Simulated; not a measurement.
# Infrared and Raman spectrum of ZrO₂ from first principles

ZrO₂ in the tetragonal space group P4₂/nmc; a = 3.556 Å and c = 5.108 Å. The modes were computed with LDA by linear response (a plane-wave cutoff of 1143 eV and 8 × 8 × 6 k-points). Each line is drawn with a width of 12 cm⁻¹, chosen for the plot; the lines are those of transverse modes, and the longitudinal ones of polar modes lie higher.

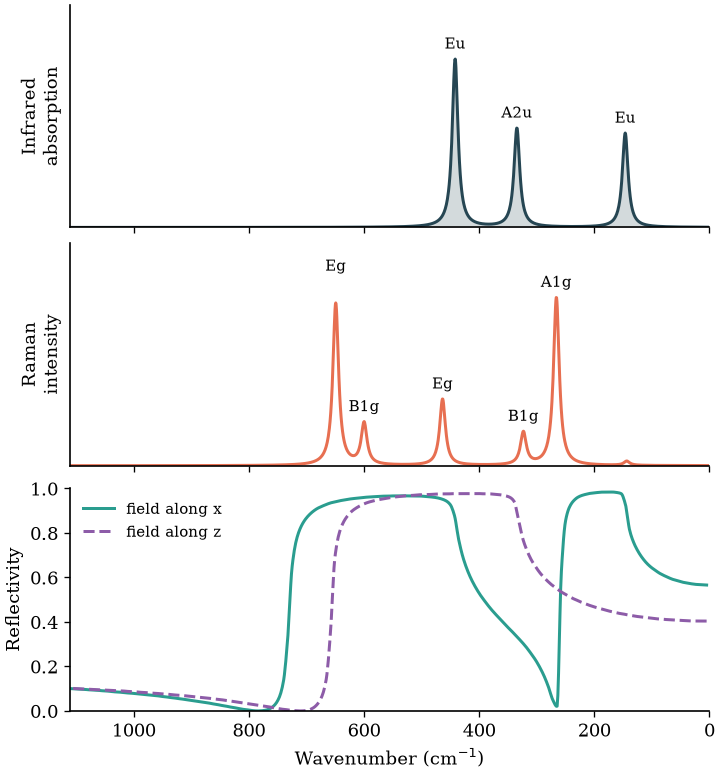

The primitive cell has six atoms, so there are 15 optical modes at the zone centre; they fall on ten frequencies. The strongest infrared line is the Eu one at 441.9 cm⁻¹. The strongest Raman line is the A1g one at 266.0 cm⁻¹. No mode appears in both spectra, as must be in a crystal with inversion symmetry. The mode at 663 cm⁻¹ has next to no strength in either spectrum. With the field along x more than 80 % of the light is reflected from about 135 to 250 cm⁻¹ and from about 440 to 715 cm⁻¹: reststrahlen bands. The reflectivity treats each mode as an oscillator whose damping is assumed to be 2 % of its frequency.

Pure ZrO₂ takes this form only at high temperature.

Cost of the run (DFPT phonons and Raman tensors, LDA, ZrO2, 6 atoms, k-mesh 8×8×6, cutoff 1142.9 eV): 1.9 min of wall time on 16 threads of Intel Xeon 6975P-C (Granite Rapids), shared host.
